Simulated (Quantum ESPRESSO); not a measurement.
# Magnetic state of GdAl2 from several starts, part 2 of 3

Does GdAl2 prefer parallel or opposed moments, or none?

Quantum ESPRESSO 7.5; PBE with U = 6 eV on Gd f (atomic projectors); plane waves with SSSP 1.3 efficiency PBE potentials, no spin-orbit coupling.

So far, absolute magnetization (μB): step 2 (run 1, typed as ferro ++) 15.2.

## Step 3: Run 2 (antiferro +−)

Contents of pw.in:

```
&CONTROL
  calculation = 'scf'
  prefix = 'pwscf'
  outdir = './tmp'
  pseudo_dir = './pseudo'
  disk_io = 'nowf'
/
&SYSTEM
  ibrav = 0
  celldm(1) = 8
  nat = 6
  ntyp = 3
  ecutwfc = 50
  ecutrho = 400
  nbnd = 34
  occupations = 'smearing'
  smearing = 'fd'
  degauss = 0.00367493
  nspin = 2
  starting_magnetization(1) = 0.3889
  starting_magnetization(2) = -0.3889
  starting_magnetization(3) = 0
/
&ELECTRONS
  conv_thr = 1.2d-08
  electron_maxstep = 150
  mixing_beta = 0.3
/
ATOMIC_SPECIES
Gd1   157.2500 Gd.paw.z_18.atompaw.wentzcovitch.v1.2.upf
Gd2   157.2500 Gd.paw.z_18.atompaw.wentzcovitch.v1.2.upf
Al     26.9815 Al.pbe-n-kjpaw_psl.1.0.0.UPF
CELL_PARAMETERS alat
   0.0000000000000    0.9312083528628    0.9312083528628
   0.9312083528628    0.0000000000000    0.9312083528628
   0.9312083528628    0.9312083528628    0.0000000000000
ATOMIC_POSITIONS crystal
Gd1     0.5000000000    0.5000000000    0.5000000000
Gd2     0.7500000000    0.7500000000    0.7500000000
Al      0.1250000000    0.1250000000    0.1250000000
Al      0.6250000000    0.1250000000    0.1250000000
Al      0.1250000000    0.6250000000    0.1250000000
Al      0.1250000000    0.1250000000    0.6250000000
K_POINTS automatic
8 8 8 0 0 0
HUBBARD {atomic}
U Gd1-4f 6.0000
U Gd2-4f 6.0000
```

Command:

```
$ OMP_NUM_THREADS=1 mpirun -n 4 pw.x -nk 4 -in pw.in > pw.out
```

The log of the run:

```text
[banner, memory and clock lines left out]
Program PWSCF v.7.5 starts

     file Gd.paw.z_18.atompaw.wentzcovitch.v1.2.upf: wavefunction(s)  6S 0P 5D 0D 4F 0F renormalized
     file Gd.paw.z_18.atompaw.wentzcovitch.v1.2.upf: wavefunction(s)  6S 0P 5D 0D 4F 0F renormalized
     file Al.pbe-n-kjpaw_psl.1.0.0.UPF: wavefunction(s)  3S 3P renormalized
     Message from routine setup:
     using ibrav=0 with symmetry is DISCOURAGED, use correct ibrav instead

     bravais-lattice index     =            0
     lattice parameter (alat)  =       8.0000  a.u.
     unit-cell volume          =     826.8763 (a.u.)^3
     number of atoms/cell      =            6
     number of atomic types    =            3
     number of electrons       =        48.00
     number of Kohn-Sham states=           34
     kinetic-energy cutoff     =      50.0000  Ry
     charge density cutoff     =     400.0000  Ry
     scf convergence threshold =      1.2E-08
     mixing beta               =       0.3000
     number of iterations used =            8  plain     mixing
     Exchange-correlation= SLA  PW   PBX  PBC
                           (   1   4   3   4   0   0   0)
     Hubbard projectors: atomic
     Hubbard parameters of DFT+U (Dudarev formulation) in eV:
     U(Gd1-4f) =  6.0000
     U(Gd2-4f) =  6.0000

     Internal variables: lda_plus_u =T, lda_plus_u_kind = 0

     Internal variables: orbital_resolved =F, hub_pot_fix =F, apply_U = F

     celldm(1)=   8.000000  celldm(2)=   0.000000  celldm(3)=   0.000000
     celldm(4)=   0.000000  celldm(5)=   0.000000  celldm(6)=   0.000000

     crystal axes: (cart. coord. in units of alat)
               a(1) = (   0.000000   0.931208   0.931208 )
               a(2) = (   0.931208   0.000000   0.931208 )
               a(3) = (   0.931208   0.931208   0.000000 )

     reciprocal axes: (cart. coord. in units 2 pi/alat)
               b(1) = ( -0.536937  0.536937  0.536937 )
               b(2) = (  0.536937 -0.536937  0.536937 )
               b(3) = (  0.536937  0.536937 -0.536937 )

     PseudoPot. # 1 for Gd read from file:
     Gd.paw.z_18.atompaw.wentzcovitch.v1.2.upf
     Pseudo is Projector augmented-wave + core cor, Zval = 18.0

     PseudoPot. # 2 for Gd read from file:
     Gd.paw.z_18.atompaw.wentzcovitch.v1.2.upf
     Pseudo is Projector augmented-wave + core cor, Zval = 18.0

     PseudoPot. # 3 for Al read from file:
     Al.pbe-n-kjpaw_psl.1.0.0.UPF
     Pseudo is Projector augmented-wave + core cor, Zval =  3.0

     atomic species   valence    mass     pseudopotential
     Gd1              18.00   157.25000     Gd( 1.00)
     Gd2              18.00   157.25000     Gd( 1.00)
     Al                3.00    26.98150     Al( 1.00)

     Starting magnetic structure
     atomic species   magnetization
     Gd1             0.389
     Gd2            -0.389
     Al              0.000

     24 Sym. Ops. (no inversion) found

   Cartesian axes

     site n.     atom                  positions (alat units)
         1        Gd1    tau(   1) = (   0.9312084   0.9312084   0.9312084  )
         2        Gd2    tau(   2) = (   1.3968125   1.3968125   1.3968125  )
         3        Al     tau(   3) = (   0.2328021   0.2328021   0.2328021  )
         4        Al     tau(   4) = (   0.2328021   0.6984063   0.6984063  )
         5        Al     tau(   5) = (   0.6984063   0.2328021   0.6984063  )
         6        Al     tau(   6) = (   0.6984063   0.6984063   0.2328021  )

     number of k points=    29  Fermi-Dirac smearing, width (Ry)=  0.0037
                       cart. coord. in units 2pi/alat
        k(    1) = (   0.0000000   0.0000000   0.0000000), wk =   0.0019531
        k(    2) = (   0.0671171   0.0671171  -0.0671171), wk =   0.0156250
        k(    3) = (   0.1342342   0.1342342  -0.1342342), wk =   0.0156250
        k(    4) = (   0.2013513   0.2013513  -0.2013513), wk =   0.0156250
        k(    5) = (  -0.2684684  -0.2684684   0.2684684), wk =   0.0078125
        [... 24 further k-points ...]

     Dense  grid:   111643 G-vectors     FFT dimensions: (  72,  72,  72)

     Smooth grid:    39597 G-vectors     FFT dimensions: (  48,  48,  48)

     Generating pointlists ...
     new r_m :   0.3185 (alat units)  2.5480 (a.u.) for type    1
     new r_m :   0.3185 (alat units)  2.5480 (a.u.) for type    2
     new r_m :   0.2716 (alat units)  2.1729 (a.u.) for type    3

     Initial potential from superposition of free atoms

     starting charge      47.9805, renormalised to      48.0000

     STARTING HUBBARD OCCUPATIONS:

     =================== HUBBARD OCCUPATIONS ===================
     ------------------------ ATOM    1 ------------------------
     Tr[ns(  1)] (up, down, total) =   7.00000  0.00000  7.00000
     Atomic magnetic moment for atom   1 =   7.00000
     [... lines left out ...]
     ------------------------ ATOM    2 ------------------------
     Tr[ns(  2)] (up, down, total) =   0.00000  7.00000  7.00000
     Atomic magnetic moment for atom   2 =  -7.00000
     [... lines left out ...]
     Number of occupied Hubbard levels =   14.0000

     Atomic wfc used for Hubbard projectors are NOT orthogonalized

     Starting wfcs are   80 randomized atomic wfcs
     Checking if some PAW data can be deallocated...

     Self-consistent Calculation

     iteration #  1     ecut=    50.00 Ry     beta= 0.30
     Davidson diagonalization with overlap
     ethr =  1.00E-02,  avg # of iterations =  2.3

     =================== HUBBARD OCCUPATIONS ===================
     ------------------------ ATOM    1 ------------------------
     Tr[ns(  1)] (up, down, total) =   7.00694  0.02552  7.03245
     Atomic magnetic moment for atom   1 =   6.98142
     [... lines left out ...]
     ------------------------ ATOM    2 ------------------------
     Tr[ns(  2)] (up, down, total) =   0.02409  7.00640  7.03049
     Atomic magnetic moment for atom   2 =  -6.98231
     [... lines left out ...]
     Number of occupied Hubbard levels =   14.0629

     total energy              =   -1525.93821366 Ry
     estimated scf accuracy    <       0.49943238 Ry

     total magnetization       =     0.03 Bohr mag/cell
     absolute magnetization    =    15.33 Bohr mag/cell

     iteration #  2     ecut=    50.00 Ry     beta= 0.30
     Davidson diagonalization with overlap
     ethr =  1.04E-03,  avg # of iterations =  2.0

     total energy              =   -1526.20013316 Ry
     estimated scf accuracy    <       0.25620172 Ry

     total magnetization       =    -0.00 Bohr mag/cell
     absolute magnetization    =    15.30 Bohr mag/cell

     [... further iterations left out ...]

     iteration # 11     ecut=    50.00 Ry     beta= 0.30
     Davidson diagonalization with overlap
     ethr =  1.10E-10,  avg # of iterations =  7.8

     total energy              =   -1526.22179406 Ry
     estimated scf accuracy    <       0.00000001 Ry

     total magnetization       =    -0.00 Bohr mag/cell
     absolute magnetization    =    14.86 Bohr mag/cell

     iteration # 12     ecut=    50.00 Ry     beta= 0.30
     Davidson diagonalization with overlap
     ethr =  3.11E-11,  avg # of iterations =  4.5

     Magnetic moment per site  (integrated on atomic sphere of radius R)
     atom   1 (R=0.318)  charge= 16.1005  magn=  7.1878
     atom   2 (R=0.318)  charge= 16.1005  magn= -7.1882
     atom   3 (R=0.272)  charge=  1.6107  magn= -0.0000
     atom   4 (R=0.272)  charge=  1.6107  magn= -0.0000
     atom   5 (R=0.272)  charge=  1.6107  magn= -0.0000
     atom   6 (R=0.272)  charge=  1.6107  magn= -0.0000

     End of self-consistent calculation

     =================== HUBBARD OCCUPATIONS ===================
     ------------------------ ATOM    1 ------------------------
     Tr[ns(  1)] (up, down, total) =   7.00981  0.02014  7.02994
     Atomic magnetic moment for atom   1 =   6.98967
     [... lines left out ...]
     ------------------------ ATOM    2 ------------------------
     Tr[ns(  2)] (up, down, total) =   0.02013  7.00981  7.02994
     Atomic magnetic moment for atom   2 =  -6.98967
     [... lines left out ...]
     Number of occupied Hubbard levels =   14.0599

     [... lines left out ...]
     the Fermi energy is    10.7637 ev

!    total energy              =   -1526.22179409 Ry
     total all-electron energy =     -3310.792920 Ry
     estimated scf accuracy    <          4.7E-09 Ry
     smearing contrib. (-TS)   =      -0.00304811 Ry
     internal energy E=F+TS    =   -1526.21874598 Ry

     The total energy is F=E-TS. E is the sum of the following terms:
     one-electron contribution =    -259.90664827 Ry
     hartree contribution      =     159.26535303 Ry
     xc contribution           =     -57.70382488 Ry
     ewald contribution        =    -297.93809355 Ry
     Hubbard energy            =       0.00452226 Ry
     one-center paw contrib.   =   -1069.94005458 Ry

     total magnetization       =    -0.00 Bohr mag/cell
     absolute magnetization    =    14.86 Bohr mag/cell

     convergence has been achieved in  12 iterations
```

It took 2.6 min on 4 MPI ranks of Arm Neoverse V1, shared host; peak memory 1.8 GiB.

Spin moment in the atom's sphere by atom:

```tsv
atom	spin moment in the atom's sphere (μB)
Gd1	7.19
Gd2	-7.19
Al3	0.00
Al4	0.00
Al5	0.00
Al6	0.00
```

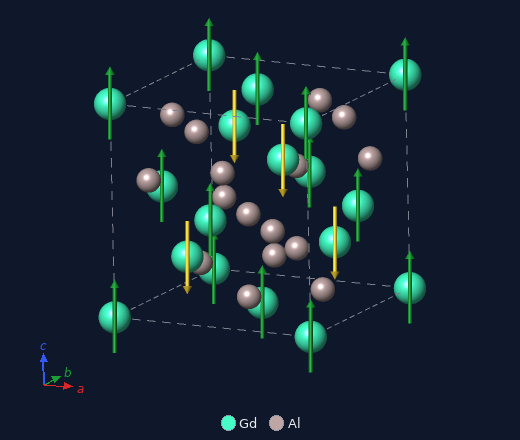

Spin moment in the atom's sphere as arrows, the longest 7.19 μB. Up and down stand for the sign. Arrows give size and sign along the axis of quantisation, drawn up and down the page. The two directions have two colours. Some periodic images of atoms are drawn too.

Read from the output:

| Property | Result |
| --- | --- |
| smearing term TS | 0.04147 eV |
| magnetization | 0 μB |
| absolute magnetization | 14.86 μB |
| final state | antiferromagnetic |

## Step 4: Run 3 (antiferro q=(0,0,1/2) +−+−)

This order needs a doubled cell of 12 atoms. The wavevector q is in fractions of the reciprocal vectors of the crystal's primitive cell, as the cells of these inputs are built from it; moments change sign between cells as cos(2π q·R).

Contents of pw.in:

```
&CONTROL
  calculation = 'scf'
  prefix = 'pwscf'
  outdir = './tmp'
  pseudo_dir = './pseudo'
  disk_io = 'nowf'
/
&SYSTEM
  ibrav = 0
  celldm(1) = 8
  nat = 12
  ntyp = 3
  ecutwfc = 50
  ecutrho = 400
  nbnd = 63
  occupations = 'smearing'
  smearing = 'fd'
  degauss = 0.00367493
  nspin = 2
  starting_magnetization(1) = 0.3889
  starting_magnetization(2) = -0.3889
  starting_magnetization(3) = 0
/
&ELECTRONS
  conv_thr = 2.4d-08
  electron_maxstep = 150
  mixing_beta = 0.3
/
ATOMIC_SPECIES
Gd1   157.2500 Gd.paw.z_18.atompaw.wentzcovitch.v1.2.upf
Gd2   157.2500 Gd.paw.z_18.atompaw.wentzcovitch.v1.2.upf
Al     26.9815 Al.pbe-n-kjpaw_psl.1.0.0.UPF
CELL_PARAMETERS alat
   0.0000000000000    0.9312083528628    0.9312083528628
   0.9312083528628    0.0000000000000    0.9312083528628
   1.8624167057256    1.8624167057256    0.0000000000000
ATOMIC_POSITIONS crystal
Gd1     0.5000000000    0.5000000000    0.2500000000
Gd2     0.5000000000    0.5000000000    0.7500000000
Gd1     0.7500000000    0.7500000000    0.3750000000
Gd2     0.7500000000    0.7500000000    0.8750000000
Al      0.1250000000    0.1250000000    0.0625000000
Al      0.1250000000    0.1250000000    0.5625000000
Al      0.6250000000    0.1250000000    0.0625000000
Al      0.6250000000    0.1250000000    0.5625000000
Al      0.1250000000    0.6250000000    0.0625000000
Al      0.1250000000    0.6250000000    0.5625000000
Al      0.1250000000    0.1250000000    0.3125000000
Al      0.1250000000    0.1250000000    0.8125000000
K_POINTS automatic
8 8 4 0 0 0
HUBBARD {atomic}
U Gd1-4f 6.0000
U Gd2-4f 6.0000
```

The log of the run:

```text
     [... lines left out ...]
Program PWSCF v.7.5 starts
     [... lines left out ...]
     number of atoms/cell      =           12
     [... lines left out ...]
     number of electrons       =        96.00
     number of Kohn-Sham states=           63
     kinetic-energy cutoff     =      50.0000  Ry
     charge density cutoff     =     400.0000  Ry
     scf convergence threshold =      2.4E-08
     [... lines left out ...]
      6 Sym. Ops. (no inversion) found
     [... lines left out ...]
     number of k points=    35  Fermi-Dirac smearing, width (Ry)=  0.0037
     [... lines left out ...]
     iteration # 15     ecut=    50.00 Ry     beta= 0.30
     [... lines left out ...]
     Magnetic moment per site  (integrated on atomic sphere of radius R)
     atom   1 (R=0.318)  charge= 16.1054  magn=  7.2683
     atom   2 (R=0.318)  charge= 16.1055  magn= -7.2684
     atom   3 (R=0.318)  charge= 16.1054  magn=  7.2683
     atom   4 (R=0.318)  charge= 16.1054  magn= -7.2684
     atom   5 (R=0.272)  charge=  1.6096  magn= -0.0000
     atom   6 (R=0.272)  charge=  1.6095  magn= -0.0000
     atom   7 (R=0.272)  charge=  1.6096  magn= -0.0000
     atom   8 (R=0.272)  charge=  1.6095  magn= -0.0000
     atom   9 (R=0.272)  charge=  1.6096  magn= -0.0000
     atom  10 (R=0.272)  charge=  1.6095  magn= -0.0000
     atom  11 (R=0.272)  charge=  1.6117  magn= -0.0314
     atom  12 (R=0.272)  charge=  1.6117  magn=  0.0314
     [... lines left out ...]
     Tr[ns(  1)] (up, down, total) =   7.00987  0.01896  7.02884
     [... lines left out ...]
     Tr[ns(  2)] (up, down, total) =   0.01896  7.00987  7.02884
     [... lines left out ...]
     Tr[ns(  3)] (up, down, total) =   7.00987  0.01896  7.02884
     [... lines left out ...]
     Tr[ns(  4)] (up, down, total) =   0.01896  7.00987  7.02884
     [... lines left out ...]
     the Fermi energy is    10.7669 ev
!    total energy              =   -3052.45083143 Ry
     [... lines left out ...]
     estimated scf accuracy    <          5.0E-09 Ry
     smearing contrib. (-TS)   =      -0.00507588 Ry
     [... lines left out ...]
     total magnetization       =    -0.00 Bohr mag/cell
     absolute magnetization    =    30.35 Bohr mag/cell
     convergence has been achieved in  15 iterations
```

Wall time 14 min (4 MPI ranks); peak memory 3.9 GiB.

Spin moment in the atom's sphere by atom:

```tsv
atom	spin moment in the atom's sphere (μB)
Gd1	7.27
Gd2	-7.27
Gd3	7.27
Gd4	-7.27
Al5	0.00
Al6	0.00
Al7	0.00
Al8	0.00
Al9	0.00
Al10	0.00
Al11	-0.03
Al12	0.03
```

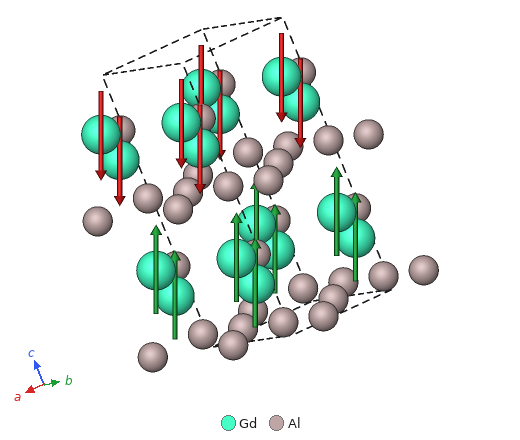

Spin moment in the atom's sphere as arrows, the longest 7.27 μB. Up and down stand for the sign. Arrows give size and sign along the axis of quantisation, drawn up and down the page. The two directions have two colours. 2×2×1 cells are drawn.

Numbers from this step:

- smearing term TS: 0.06906 eV
- magnetization: 0 μB
- absolute magnetization: 30.35 μB
- final state: antiferromagnetic

## Step 5: Run 4 (no spin polarisation)

Contents of pw.in:

```
&CONTROL
  calculation = 'scf'
  prefix = 'pwscf'
  outdir = './tmp'
  pseudo_dir = './pseudo'
  disk_io = 'nowf'
/
&SYSTEM
  ibrav = 0
  celldm(1) = 8
  nat = 6
  ntyp = 2
  ecutwfc = 50
  ecutrho = 400
  nbnd = 34
  occupations = 'smearing'
  smearing = 'fd'
  degauss = 0.00367493
/
&ELECTRONS
  conv_thr = 1.2d-08
  electron_maxstep = 150
  mixing_beta = 0.3
/
ATOMIC_SPECIES
Gd    157.2500 Gd.paw.z_18.atompaw.wentzcovitch.v1.2.upf
Al     26.9815 Al.pbe-n-kjpaw_psl.1.0.0.UPF
CELL_PARAMETERS alat
   0.0000000000000    0.9312083528628    0.9312083528628
   0.9312083528628    0.0000000000000    0.9312083528628
   0.9312083528628    0.9312083528628    0.0000000000000
ATOMIC_POSITIONS crystal
Gd      0.5000000000    0.5000000000    0.5000000000
Gd      0.7500000000    0.7500000000    0.7500000000
Al      0.1250000000    0.1250000000    0.1250000000
Al      0.6250000000    0.1250000000    0.1250000000
Al      0.1250000000    0.6250000000    0.1250000000
Al      0.1250000000    0.1250000000    0.6250000000
K_POINTS automatic
8 8 8 0 0 0
HUBBARD {atomic}
U Gd-4f 6.0000
```

The log of the run:

```text
     [... lines left out ...]
Program PWSCF v.7.5 starts
     [... lines left out ...]
     number of atoms/cell      =            6
     [... lines left out ...]
     number of electrons       =        48.00
     number of Kohn-Sham states=           34
     kinetic-energy cutoff     =      50.0000  Ry
     charge density cutoff     =     400.0000  Ry
     scf convergence threshold =      1.2E-08
     [... lines left out ...]
     48 Sym. Ops., with inversion, found (24 have fractional translation)
     [... lines left out ...]
     number of k points=    29  Fermi-Dirac smearing, width (Ry)=  0.0037
     [... lines left out ...]
     iteration # 32     ecut=    50.00 Ry     beta= 0.30
     [... lines left out ...]
     Tr[ns(  1)] =   7.72428
     [... lines left out ...]
     Tr[ns(  2)] =   7.72428
     [... lines left out ...]
     the Fermi energy is    10.5398 ev
!    total energy              =   -1523.63653204 Ry
     [... lines left out ...]
     estimated scf accuracy    <          6.3E-09 Ry
     smearing contrib. (-TS)   =      -0.04025566 Ry
     [... lines left out ...]
     convergence has been achieved in  32 iterations
```

Run time: 2.8 min. Hardware: 4 MPI ranks; peak memory 1.5 GiB; 11 min of CPU time.

Numbers from this step:

```
smearing term TS : 0.5477 eV
final state      : non-magnetic (no spin polarisation)
```

(Continued in part 3 of 3.)

[Logs and program files are shortened in this print: banners, set-up blocks, solver, clock and traceback lines can be left out without a mark of their own.]

[Logs are printed without paths, hosts, clocks, repeated set-up lines and the standing remarks that a program may print on its own settings, such as how far it seeks lower states.]

[Hosts, paths, dates, database ids (printed as entryN), source tags and the programs' standing remarks are cut or masked in the printed files.]

[Where a cell is said to come from a database of computed structures, the database is the Materials Project.]
